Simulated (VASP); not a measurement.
# Bands of Ti₂Ga along high-symmetry lines

A slab with the composition Ti₂Ga, 9.3 Å thick, with a = 4.510 Å in the plane. The bands below were computed with PBEsol in VASP (a plane-wave cutoff of 300 eV and 6 × 6 × 1 k-points). Dots are the computed points. Zero is the Fermi level.

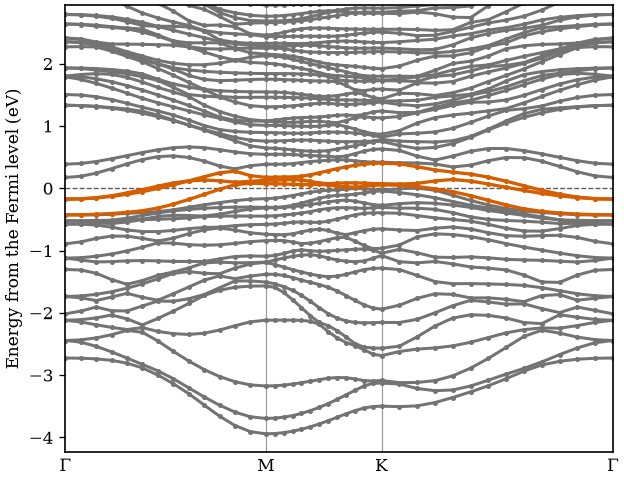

There is no gap: three bands pass through the Fermi level on the path. The lowest of them runs from −0.43 eV at Γ to 0.08 eV between M and Γ (about 8 % of the way from M). Another, higher up, runs from −0.17 eV at Γ to 0.14 eV between K and Γ (about 31 % of the way from K).

Cost of the run (VASP, SCF, bands and DOS, PBEsol, Ti2Ga, 12 atoms, k-mesh 6×6×1, cutoff 300 eV): 1.9 min of wall time on 2 MPI ranks of Intel Xeon 6975P-C (Granite Rapids), shared host.
